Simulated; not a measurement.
# Infrared spectrum of Mg₂Si from first principles

Mg₂Si in the cubic space group Fm3̄m; a = 6.419 Å. The modes were computed with RPBE by linear response (a plane-wave cutoff of 420 eV and 10 × 10 × 10 k-points), at the computed lattice constants. Each line is drawn with a width of 8 cm⁻¹, chosen for the plot; the lines are those of transverse modes, and the longitudinal ones of polar modes lie higher.

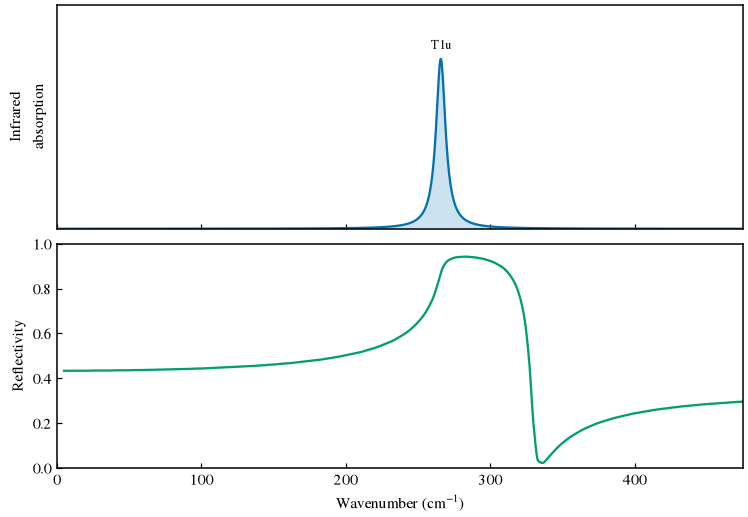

**At which wavenumber is the strongest infrared line?** 265.8 cm⁻¹.

**How many lines does the infrared spectrum show, counting those above 3 % of the strongest?** One, although there are 6 optical modes at the zone centre.

More than 80 % of the light is reflected from about 265 to 320 cm⁻¹: the reststrahlen band. The reflectivity treats each mode as an oscillator whose damping is assumed to be 2 % of its frequency.

The run (DFPT phonons, RPBE, Mg2Si, 3 atoms, k-mesh 10×10×10, cutoff 420 eV) took 39 s on 4 threads of Arm Neoverse V1, shared host.
